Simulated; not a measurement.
# Geometry relaxation, with input and output: BP8 (part 1 of 3)

BP8 (slab, 9 atoms in the cell), computed with DFT PBE+D3(BJ), scalar-relativistic, plane waves, PAW, no spin polarisation.

The structure derives from an entry of the Crystallography Open Database. The input holds or restrains some coordinates. Forces given for the steps count only the free coordinates. It belongs to a series of runs on one base structure; here: B put at a bridge P-P site. Figures and captions count atoms from 1; the log counts them from 0 in places.

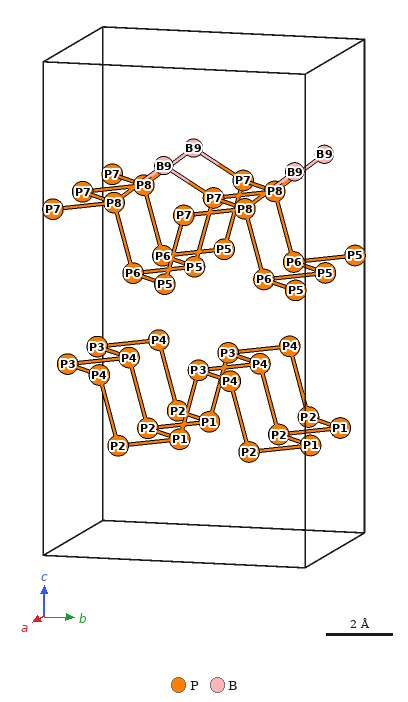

Figure 1. The input geometry (ball-and-stick view of the 2 × 2 repeat of the cell, with the vacuum cut short, seen slightly off an axis; atoms are numbered from 1 in the order of the input). An atom can appear more than once, as a periodic image. Near neighbours in the periodic cell (some may lie outside the picture): P has 3 P at 2.23 to 2.25 Å; P has 1 B at 1.92 Å and 3 P at 2.22 to 2.25 Å; B has 2 P at 1.92 Å.

The input:
```yaml
crystal:
  lattice:
    - [3.3225242763, 0.0, 0.0]
    - [0.0, 4.1668625179, 0.0]
    - [0.0, 0.0, 26.264115208]
  atoms:
    - { symbol: P, position: [0.5, 0.9280971913, 0.3236354978] }
    - { symbol: P, position: [0.0, 0.5719028087, 0.3236354978] }
    - { symbol: P, position: [0.5, 0.0719028087, 0.4061950983] }
    - { symbol: P, position: [0.0, 0.4280971913, 0.4061950983] }
    - { symbol: P, position: [0.0, 0.9278177948, 0.5173263562] }
    - { symbol: P, position: [0.5, 0.5721822052, 0.5173263562] }
    - { symbol: P, position: [0.0, 0.0732359461, 0.5997013609] }
    - { symbol: P, position: [0.5, 0.4267640539, 0.5997013609] }
    - { symbol: B, position: [0.25, 0.75, 0.6408221065] }
basis:
  ecutwfc: 420
kpoints:
  mp_grid: { grid: [9, 7, 1] }
hamiltonian:
  xc: pbe
  dispersion: d3bj
scf:
  occupations: { method: gaussian, width: 0.1 }
output:
  forces: true
  eigenvalues: true
  write_density: true
  write_potential: true
  elf: true
  volumetric_format: npy
relax:
  adjacent_minimum: "off"
  f_tol: 0.03
  max_steps: 70
  constraints: [{ sites: [0, 1, 2, 3] }]
efield:
  axis: 3
  dipole_correction: true
  ramp_width: 0.04
```

Run on 1 thread of Intel Xeon @ 2.90GHz (Ice Lake), 192 GiB of memory available, shared host.

Launch command:
```bash
dft run input.yaml --threads 1 --pin off --max-ram 2560MiB --backend cpu --events-out ev --progress --plain --runs-dir out
```

What the program printed:
```
Engine: dft, x86_64-unknown-linux-gnu
Pseudopotentials: kind: paw
Pseudopotential: P, paw, valence charge 5, recommended cutoff 420 eV (normal), P.paw
Pseudopotential: B, paw, valence charge 3, recommended cutoff 420 eV (normal), B.paw
Functional definition: PBE
  parameter kappa = 0.804
  parameter beta = 0.06672455060314922
  exchange = pbe_x(kappa = kappa, mu = beta*pi^2/3)
  correlation = pbe_c(beta = beta)
Crystal: 9 atoms, lattice volume = 363.614 Å³
Basis set: ecut = 420 eV, 7065 PW (Γ), exchange–correlation on 48×60×360 points (8 copies of the dense FFT grid, shifted against one another)
Bands: 31, of which v1, the nominal top of the filled ones, is band 22 counted from 1 (21 counted from 0)
Symmetry: 2 space group operations
Space group: P2 (ITA 3), of the structure as read, at distance tolerance 7.1e-5 Å
k-points: 32 of 63
Non-local potential: P, projectors of the file, l = 0: 2, l = 1: 2, l = 2: 2
Non-local potential: B, projectors of the file, l = 0: 2, l = 1: 2, l = 2: 1
PAW form: soft (Blöchl's): semilocal exchange-correlation on the pseudo side does not see the compensation charge
PAW one-centre angular grid: P, 110 points (default); XC on 64 Gauss nodes
PAW one-centre angular grid: B, 110 points (default); XC on 64 Gauss nodes
Initial density: superposition of atomic densities (neutral atoms: chi_scale 0, normalization atom), corrected by the library's trained network
Initial wavefunctions: pseudopotential atomic-orbital guess
Functional: x = pbe(κ = 0.804, μ = 0.2195149727645171), c = pbe(β = 0.06672455060314922)
SCF iter   1: F=—  HF=-6200.634501 eV  |F-HF|=—  |Δ(HF+E_count)|=         —  Δρ=2.97e-3  dr2=1.64e-1  ethr=1.77e-3  p=-0.092 e·Å  D=-4.60e-2 V/Å  ΔV_dip=1.21 eV  dr2_dipole=2.59e-2  V_vac-E_F(+/−)=5.42/4.21 eV  ⟨swp⟩=10.6  Hψ=7127  notcnv=0
efield: sawtooth ramp at fractional position 0.9622 (placed from the atoms, in the widest stretch of the axis that holds none; the zero of the levels goes with the place), width 0.0400; the density the first Hamiltonian is built on has a dipole p = -0.092 e·Å; the dipole correction subtracts the counter field D = -4.60e-2 V/Å, which shifts the + side's vacuum level by +1.21 eV against the − side's; the planar-averaged density in the ramp window peaks in size at 4.6e-6 e/Å³
preconditioner: auto → LDOS  [metal: Δε(μ)=0.008 eV  Ē_g=8.989 eV  σ=0.100 eV  W_gap=0.05  n_scr=38 (ndim 8)  ℏωp=12.8 eV  f_vac=0.543  D(μ)=3.64/eV (n_scr^D=10)  β→1.0]
SCF iter   2: F=—  HF=-6200.667635 eV  |F-HF|=—  |Δ(HF+E_count)|=   3.31e-2  Δρ=3.33e-3  dr2=6.28e-1  ethr=3.82e-4  p=-0.031 e·Å  D=-1.52e-2 V/Å  ΔV_dip=0.40 eV  dr2_dipole=3.01e-1  V_vac-E_F(+/−)=5.60/5.20 eV  ⟨swp⟩=3.6  Hψ=2120  notcnv=0  defer=91  recentre
SCF iter   3: F=—  HF=-6200.622221 eV  |F-HF|=—  |Δ(HF+E_count)|=   4.54e-2  Δρ=1.35e-3  dr2=4.43e-2  ethr=3.82e-4  p=-0.084 e·Å  D=-4.18e-2 V/Å  ΔV_dip=1.10 eV  dr2_dipole=7.06e-3  V_vac-E_F(+/−)=5.54/4.44 eV  ⟨swp⟩=3.1  Hψ=1515  notcnv=0  defer=91
SCF iter   4: F=—  HF=-6200.619878 eV  |F-HF|=—  |Δ(HF+E_count)|=   2.34e-3  Δρ=4.98e-4  dr2=4.66e-3  ethr=1.03e-4  p=-0.080 e·Å  D=-3.96e-2 V/Å  ΔV_dip=1.04 eV  dr2_dipole=6.07e-5  V_vac-E_F(+/−)=5.68/4.63 eV  ⟨swp⟩=1.4  Hψ=1282  notcnv=0  defer=19
SCF iter   5: F=—  HF=-6200.619182 eV  |F-HF|=—  |Δ(HF+E_count)|=   6.97e-4  Δρ=1.47e-4  dr2=3.39e-4  ethr=1.08e-5  p=-0.078 e·Å  D=-3.90e-2 V/Å  ΔV_dip=1.02 eV  dr2_dipole=1.18e-4  V_vac-E_F(+/−)=5.69/4.67 eV  ⟨swp⟩=2.7  Hψ=1545  notcnv=0  defer=19
SCF iter   6: F=—  HF=-6200.619194 eV  |F-HF|=—  |Δ(HF+E_count)|=   1.18e-5  Δρ=7.19e-5  dr2=9.32e-5  ethr=7.89e-7  p=-0.079 e·Å  D=-3.95e-2 V/Å  ΔV_dip=1.04 eV  dr2_dipole=3.09e-5  V_vac-E_F(+/−)=5.70/4.67 eV  ⟨swp⟩=2.4  Hψ=1533  notcnv=0  defer=19
SCF iter   7: F=—  HF=-6200.619185 eV  |F-HF|=—  |Δ(HF+E_count)|=   8.35e-6  Δρ=2.96e-5  dr2=2.80e-5  ethr=2.17e-7  p=-0.080 e·Å  D=-3.97e-2 V/Å  ΔV_dip=1.04 eV  dr2_dipole=1.35e-5  V_vac-E_F(+/−)=5.71/4.66 eV  ⟨swp⟩=2.4  Hψ=1420  notcnv=0  defer=19
SCF iter   8: F=-6200.619180 eV  HF=-6200.619186 eV  |F-HF|=5.69e-6  |Δ(HF+E_count)|=   5.67e-7  Δρ=1.77e-5  dr2=5.10e-6  ethr=5.23e-8  p=-0.080 e·Å  D=-3.98e-2 V/Å  ΔV_dip=1.04 eV  dr2_dipole=1.66e-6  V_vac-E_F(+/−)=5.71/4.66 eV  ⟨swp⟩=21.4  Hψ=11350  notcnv=0
SCF 1 converged in 8 iterations: F = -6200.619180 eV  dr2 = 5.10e-6
  Residual-converged pass: ⟨swp⟩=1.0  Hψ=1120  notcnv=0  max |occ|·‖R‖ = 7.0e-9 eV (tolerance 1.0e-8 eV)  dr2=5.10e-6  dr2_onsite=1.64e-8  max |Δocc| = 4.1e-10
  greatest PAW one-centre occupation: 0.815 electrons in one spin orbital (limit 2), on the P atom at site 5 (counted from 0), in its partial waves of l = 0
relax step   1: F+E_penalty+E_count = -6200.61918011 eV  Δ(F+E_penalty+E_count) = +0.000e0 eV  max|allowed force component| = 1.985e0 eV/Å  Δτ_max = 0.0000 Å  (8 SCF iters, dr2 threshold 2.25e-5 eV, accepted)
Initial density: handed on by an earlier stage of this run
Initial wavefunctions: those handed on with the density
iter 1 solved again at ethr=5.04e-4 eV; its pass at ethr=3.10e-3 eV (dr2=2.17e-1 eV) is discarded
SCF iter   1: F=—  HF=-6200.874620 eV  |F-HF|=—  |Δ(HF+E_count)|=         —  Δρ=7.47e-3  dr2=2.18e-1  ethr=5.04e-4  p=-0.080 e·Å  D=-3.98e-2 V/Å  ΔV_dip=1.04 eV  dr2_dipole=3.53e-2  V_vac-E_F(+/−)=5.78/4.74 eV  ⟨swp⟩=1.4  Hψ=5402  notcnv=0  defer=62
efield: sawtooth ramp at fractional position 0.9622 (handed on by an earlier solve), width 0.0400; the density the first Hamiltonian is built on has a dipole p = -0.080 e·Å; the dipole correction subtracts the counter field D = -3.98e-2 V/Å, which shifts the + side's vacuum level by +1.04 eV against the − side's; the planar-averaged density in the ramp window peaks in size at 2.3e-7 e/Å³
preconditioner: auto → LDOS  [metal: Δε(μ)=0.028 eV  Ē_g=8.931 eV  σ=0.100 eV  W_gap=0.15  n_scr=38 (ndim 8)  ℏωp=12.8 eV  f_vac=0.533  D(μ)=3.23/eV (n_scr^D=10)  β→1.0]
SCF iter   2: F=—  HF=-6200.856234 eV  |F-HF|=—  |Δ(HF+E_count)|=   1.84e-2  Δρ=1.98e-3  dr2=3.08e-2  ethr=5.04e-4  p=-0.088 e·Å  D=-4.36e-2 V/Å  ΔV_dip=1.14 eV  dr2_dipole=1.23e-4  V_vac-E_F(+/−)=5.78/4.64 eV  ⟨swp⟩=2.2  Hψ=1551  notcnv=0  defer=62
SCF iter   3: F=—  HF=-6200.853797 eV  |F-HF|=—  |Δ(HF+E_count)|=   2.44e-3  Δρ=1.18e-3  dr2=1.81e-2  ethr=7.16e-5  p=-0.083 e·Å  D=-4.11e-2 V/Å  ΔV_dip=1.08 eV  dr2_dipole=4.27e-3  V_vac-E_F(+/−)=5.78/4.70 eV  ⟨swp⟩=2.0  Hψ=1605  notcnv=0  defer=77
SCF iter   4: F=—  HF=-6200.851243 eV  |F-HF|=—  |Δ(HF+E_count)|=   2.55e-3  Δρ=4.42e-4  dr2=2.44e-3  ethr=4.22e-5  p=-0.086 e·Å  D=-4.28e-2 V/Å  ΔV_dip=1.13 eV  dr2_dipole=2.93e-4  V_vac-E_F(+/−)=5.78/4.66 eV  ⟨swp⟩=2.0  Hψ=1420  notcnv=0  defer=79
SCF iter   5: F=—  HF=-6200.851217 eV  |F-HF|=—  |Δ(HF+E_count)|=   2.66e-5  Δρ=1.94e-4  dr2=6.60e-4  ethr=5.69e-6  p=-0.084 e·Å  D=-4.17e-2 V/Å  ΔV_dip=1.10 eV  dr2_dipole=1.10e-4  V_vac-E_F(+/−)=5.77/4.68 eV  ⟨swp⟩=2.1  Hψ=1530  notcnv=0  defer=79
SCF iter   6: F=—  HF=-6200.851116 eV  |F-HF|=—  |Δ(HF+E_count)|=   1.01e-4  Δρ=5.06e-5  dr2=4.72e-5  ethr=1.53e-6  p=-0.085 e·Å  D=-4.25e-2 V/Å  ΔV_dip=1.12 eV  dr2_dipole=4.93e-8  V_vac-E_F(+/−)=5.77/4.66 eV  ⟨swp⟩=2.1  Hψ=1368  notcnv=0  defer=79
SCF iter   7: F=-6200.851111 eV  HF=-6200.851114 eV  |F-HF|=2.86e-6  |Δ(HF+E_count)|=   1.55e-6  Δρ=1.97e-5  dr2=5.10e-6  ethr=1.10e-7  p=-0.085 e·Å  D=-4.23e-2 V/Å  ΔV_dip=1.11 eV  dr2_dipole=9.46e-7  V_vac-E_F(+/−)=5.77/4.66 eV  ⟨swp⟩=22.1  Hψ=12521  notcnv=0
SCF 2 converged in 7 iterations: F = -6200.851111 eV  dr2 = 5.10e-6
relax step   2: F+E_penalty+E_count = -6200.85111120 eV  Δ(F+E_penalty+E_count) = -2.319e-1 eV  max|allowed force component| = 1.051e0 eV/Å  Δτ_max = 0.1936 Å  (7 SCF iters, dr2 threshold 1.00e-4 eV, accepted)
iter 1 solved again at ethr=5.11e-4 eV; its pass at ethr=3.10e-3 eV (dr2=2.20e-1 eV) is discarded
SCF iter   1: F=—  HF=-6200.939625 eV  |F-HF|=—  |Δ(HF+E_count)|=         —  Δρ=6.22e-3  dr2=2.25e-1  ethr=5.11e-4  p=-0.085 e·Å  D=-4.23e-2 V/Å  ΔV_dip=1.11 eV  dr2_dipole=4.80e-2  V_vac-E_F(+/−)=5.91/4.80 eV  ⟨swp⟩=1.7  Hψ=5487  notcnv=0  defer=51
efield: sawtooth ramp at fractional position 0.9622 (handed on by an earlier solve), width 0.0400; the density the first Hamiltonian is built on has a dipole p = -0.085 e·Å; the dipole correction subtracts the counter field D = -4.23e-2 V/Å, which shifts the + side's vacuum level by +1.11 eV against the − side's; the planar-averaged density in the ramp window peaks in size at 2.1e-7 e/Å³
preconditioner: auto → LDOS  [metal: Δε(μ)=0.041 eV  Ē_g=8.896 eV  σ=0.100 eV  W_gap=0.23  n_scr=38 (ndim 8)  ℏωp=12.8 eV  f_vac=0.538  D(μ)=3.67/eV (n_scr^D=10)  β→1.0]
SCF iter   2: F=—  HF=-6200.929941 eV  |F-HF|=—  |Δ(HF+E_count)|=   9.68e-3  Δρ=1.96e-3  dr2=4.42e-2  ethr=5.11e-4  p=-0.084 e·Å  D=-4.18e-2 V/Å  ΔV_dip=1.10 eV  dr2_dipole=1.20e-3  V_vac-E_F(+/−)=5.83/4.73 eV  ⟨swp⟩=2.2  Hψ=1620  notcnv=0  defer=51
SCF iter   3: F=—  HF=-6200.925040 eV  |F-HF|=—  |Δ(HF+E_count)|=   4.90e-3  Δρ=1.22e-3  dr2=1.32e-2  ethr=1.03e-4  p=-0.084 e·Å  D=-4.20e-2 V/Å  ΔV_dip=1.10 eV  dr2_dipole=2.36e-5  V_vac-E_F(+/−)=5.83/4.72 eV  ⟨swp⟩=2.0  Hψ=1679  notcnv=0  defer=67
SCF iter   4: F=—  HF=-6200.921755 eV  |F-HF|=—  |Δ(HF+E_count)|=   3.28e-3  Δρ=4.26e-4  dr2=1.07e-3  ethr=3.08e-5  p=-0.084 e·Å  D=-4.20e-2 V/Å  ΔV_dip=1.10 eV  dr2_dipole=9.29e-6  V_vac-E_F(+/−)=5.82/4.71 eV  ⟨swp⟩=2.1  Hψ=1482  notcnv=0  defer=68
SCF iter   5: F=—  HF=-6200.921449 eV  |F-HF|=—  |Δ(HF+E_count)|=   3.06e-4  Δρ=1.29e-4  dr2=1.51e-4  ethr=2.49e-6  p=-0.084 e·Å  D=-4.17e-2 V/Å  ΔV_dip=1.09 eV  dr2_dipole=3.02e-6  V_vac-E_F(+/−)=5.80/4.71 eV  ⟨swp⟩=2.0  Hψ=1514  notcnv=0  defer=68
SCF iter   6: F=-6200.921413 eV  HF=-6200.921432 eV  |F-HF|=1.86e-5  |Δ(HF+E_count)|=   1.73e-5  Δρ=4.80e-5  dr2=2.45e-5  ethr=1.61e-7  p=-0.083 e·Å  D=-4.15e-2 V/Å  ΔV_dip=1.09 eV  dr2_dipole=1.21e-6  V_vac-E_F(+/−)=5.80/4.71 eV  ⟨swp⟩=20.2  Hψ=11899  notcnv=0
SCF 3 converged in 6 iterations: F = -6200.921413 eV  dr2 = 2.45e-5
  greatest PAW one-centre occupation: 0.816 electrons in one spin orbital (limit 2), on the P atom at site 5 (counted from 0), in its partial waves of l = 0
relax step   3: F+E_penalty+E_count = -6200.92141339 eV  Δ(F+E_penalty+E_count) = -7.030e-2 eV  max|allowed force component| = 2.164e-1 eV/Å  Δτ_max = 0.1903 Å  (6 SCF iters, dr2 threshold 6.90e-5 eV, accepted)
iter 1 solved again at ethr=2.68e-4 eV; its pass at ethr=3.10e-3 eV (dr2=1.15e-1 eV) is discarded
SCF iter   1: F=—  HF=-6200.953766 eV  |F-HF|=—  |Δ(HF+E_count)|=         —  Δρ=6.61e-3  dr2=1.10e-1  ethr=2.68e-4  p=-0.083 e·Å  D=-4.15e-2 V/Å  ΔV_dip=1.09 eV  dr2_dipole=1.22e-3  V_vac-E_F(+/−)=5.78/4.69 eV  ⟨swp⟩=1.8  Hψ=5543  notcnv=0  defer=55
efield: sawtooth ramp at fractional position 0.9622 (handed on by an earlier solve), width 0.0400; the density the first Hamiltonian is built on has a dipole p = -0.083 e·Å; the dipole correction subtracts the counter field D = -4.15e-2 V/Å, which shifts the + side's vacuum level by +1.09 eV against the − side's; the planar-averaged density in the ramp window peaks in size at 3.8e-7 e/Å³
preconditioner: auto → LDOS  [metal: Δε(μ)=0.023 eV  Ē_g=8.903 eV  σ=0.100 eV  W_gap=0.13  n_scr=38 (ndim 8)  ℏωp=12.8 eV  f_vac=0.533  D(μ)=3.03/eV (n_scr^D=10)  β→1.0]
SCF iter   2: F=—  HF=-6200.943636 eV  |F-HF|=—  |Δ(HF+E_count)|=   1.01e-2  Δρ=1.43e-3  dr2=1.81e-2  ethr=2.56e-4  p=-0.084 e·Å  D=-4.17e-2 V/Å  ΔV_dip=1.09 eV  dr2_dipole=3.19e-4  V_vac-E_F(+/−)=5.75/4.65 eV  ⟨swp⟩=2.0  Hψ=1616  notcnv=0  defer=55
SCF iter   3: F=—  HF=-6200.941877 eV  |F-HF|=—  |Δ(HF+E_count)|=   1.76e-3  Δρ=7.82e-4  dr2=7.35e-3  ethr=4.22e-5  p=-0.080 e·Å  D=-3.96e-2 V/Å  ΔV_dip=1.04 eV  dr2_dipole=1.61e-3  V_vac-E_F(+/−)=5.75/4.71 eV  ⟨swp⟩=2.0  Hψ=1505  notcnv=0  defer=55
SCF iter   4: F=—  HF=-6200.941012 eV  |F-HF|=—  |Δ(HF+E_count)|=   8.64e-4  Δρ=3.40e-4  dr2=1.80e-3  ethr=1.71e-5  p=-0.082 e·Å  D=-4.06e-2 V/Å  ΔV_dip=1.07 eV  dr2_dipole=3.77e-4  V_vac-E_F(+/−)=5.75/4.68 eV  ⟨swp⟩=2.5  Hψ=1450  notcnv=0  defer=55
SCF iter   5: F=—  HF=-6200.941072 eV  |F-HF|=—  |Δ(HF+E_count)|=   6.00e-5  Δρ=2.15e-4  dr2=5.86e-4  ethr=4.19e-6  p=-0.080 e·Å  D=-3.99e-2 V/Å  ΔV_dip=1.05 eV  dr2_dipole=7.90e-5  V_vac-E_F(+/−)=5.75/4.70 eV  ⟨swp⟩=2.0  Hψ=1424  notcnv=0  defer=75
SCF iter   6: F=—  HF=-6200.940961 eV  |F-HF|=—  |Δ(HF+E_count)|=   1.11e-4  Δρ=4.76e-5  dr2=4.28e-5  ethr=1.36e-6  p=-0.081 e·Å  D=-4.04e-2 V/Å  ΔV_dip=1.06 eV  dr2_dipole=6.94e-6  V_vac-E_F(+/−)=5.74/4.68 eV  ⟨swp⟩=2.0  Hψ=1395  notcnv=0  defer=75
SCF iter   7: F=—  HF=-6200.940958 eV  |F-HF|=—  |Δ(HF+E_count)|=   2.80e-6  Δρ=1.47e-5  dr2=3.31e-6  ethr=9.94e-8  p=-0.081 e·Å  D=-4.03e-2 V/Å  ΔV_dip=1.06 eV  dr2_dipole=9.35e-7  V_vac-E_F(+/−)=5.74/4.68 eV  ⟨swp⟩=2.2  Hψ=1507  notcnv=0  defer=75
SCF iter   8: F=-6200.940959 eV  HF=-6200.940959 eV  |F-HF|=2.51e-7  |Δ(HF+E_count)|=   6.38e-7  Δρ=5.73e-6  dr2=2.03e-7  ethr=6.81e-9  p=-0.081 e·Å  D=-4.03e-2 V/Å  ΔV_dip=1.06 eV  dr2_dipole=2.50e-9  V_vac-E_F(+/−)=5.74/4.68 eV  ⟨swp⟩=19.2  Hψ=9905  notcnv=0
SCF 4 converged in 8 iterations: F = -6200.940959 eV  dr2 = 2.03e-7
relax step   4: F+E_penalty+E_count = -6200.94095912 eV  Δ(F+E_penalty+E_count) = -1.955e-2 eV  max|allowed force component| = 1.332e-1 eV/Å  Δτ_max = 0.1712 Å  (8 SCF iters, dr2 threshold 2.93e-6 eV, accepted)
SCF iter   1: F=—  HF=-6200.944492 eV  |F-HF|=—  |Δ(HF+E_count)|=         —  Δρ=7.19e-4  dr2=5.42e-3  ethr=1.47e-5  p=-0.081 e·Å  D=-4.03e-2 V/Å  ΔV_dip=1.06 eV  dr2_dipole=1.56e-3  V_vac-E_F(+/−)=5.77/4.71 eV  ⟨swp⟩=3.0  Hψ=3046  notcnv=0  defer=91
efield: sawtooth ramp at fractional position 0.9622 (handed on by an earlier solve), width 0.0400; the density the first Hamiltonian is built on has a dipole p = -0.081 e·Å; the dipole correction subtracts the counter field D = -4.03e-2 V/Å, which shifts the + side's vacuum level by +1.06 eV against the − side's; the planar-averaged density in the ramp window peaks in size at 1.4e-7 e/Å³
preconditioner: auto → LDOS  [metal: Δε(μ)=0.024 eV  Ē_g=8.908 eV  σ=0.100 eV  W_gap=0.13  n_scr=38 (ndim 8)  ℏωp=12.8 eV  f_vac=0.533  D(μ)=3.36/eV (n_scr^D=10)  β→1.0]
SCF iter   2: F=—  HF=-6200.944086 eV  |F-HF|=—  |Δ(HF+E_count)|=   4.06e-4  Δρ=3.41e-4  dr2=6.13e-4  ethr=1.26e-5  p=-0.081 e·Å  D=-4.01e-2 V/Å  ΔV_dip=1.05 eV  dr2_dipole=5.96e-7  V_vac-E_F(+/−)=5.74/4.69 eV  ⟨swp⟩=2.4  Hψ=1795  notcnv=0  defer=88
SCF iter   3: F=—  HF=-6200.944039 eV  |F-HF|=—  |Δ(HF+E_count)|=   4.67e-5  Δρ=1.13e-4  dr2=1.38e-4  ethr=1.42e-6  p=-0.080 e·Å  D=-4.00e-2 V/Å  ΔV_dip=1.05 eV  dr2_dipole=1.21e-5  V_vac-E_F(+/−)=5.74/4.69 eV  ⟨swp⟩=2.0  Hψ=1541  notcnv=0  defer=88
SCF iter   4: F=—  HF=-6200.944012 eV  |F-HF|=—  |Δ(HF+E_count)|=   2.71e-5  Δρ=3.11e-5  dr2=1.47e-5  ethr=3.21e-7  p=-0.080 e·Å  D=-3.99e-2 V/Å  ΔV_dip=1.05 eV  dr2_dipole=2.39e-6  V_vac-E_F(+/−)=5.74/4.69 eV  ⟨swp⟩=2.0  Hψ=1401  notcnv=0  defer=88
SCF iter   5: F=—  HF=-6200.944011 eV  |F-HF|=—  |Δ(HF+E_count)|=   1.54e-6  Δρ=1.45e-5  dr2=2.18e-6  ethr=3.41e-8  p=-0.080 e·Å  D=-3.98e-2 V/Å  ΔV_dip=1.05 eV  dr2_dipole=2.36e-7  V_vac-E_F(+/−)=5.73/4.69 eV  ⟨swp⟩=2.2  Hψ=1550  notcnv=0  defer=88
SCF iter   6: F=-6200.944010 eV  HF=-6200.944011 eV  |F-HF|=3.18e-7  |Δ(HF+E_count)|=   1.87e-7  Δρ=7.30e-6  dr2=5.31e-7  ethr=2.58e-9  p=-0.080 e·Å  D=-3.98e-2 V/Å  ΔV_dip=1.04 eV  dr2_dipole=2.00e-8  V_vac-E_F(+/−)=5.73/4.69 eV  ⟨swp⟩=19.7  Hψ=9733  notcnv=0
SCF 5 converged in 6 iterations: F = -6200.944010 eV  dr2 = 5.31e-7
relax step   5: F+E_penalty+E_count = -6200.94401043 eV  Δ(F+E_penalty+E_count) = -3.051e-3 eV  max|allowed force component| = 8.726e-2 eV/Å  Δτ_max = 0.0135 Å  (6 SCF iters, dr2 threshold 1.11e-6 eV, accepted)
```

Timing: the PBE+D3(BJ) relaxation behind this (9 atoms in its input) took 4.1 min (wall time) on one thread of Intel Xeon Platinum 8375C (Ice Lake). The machine was shared, so the time is rough. The program was a development build.
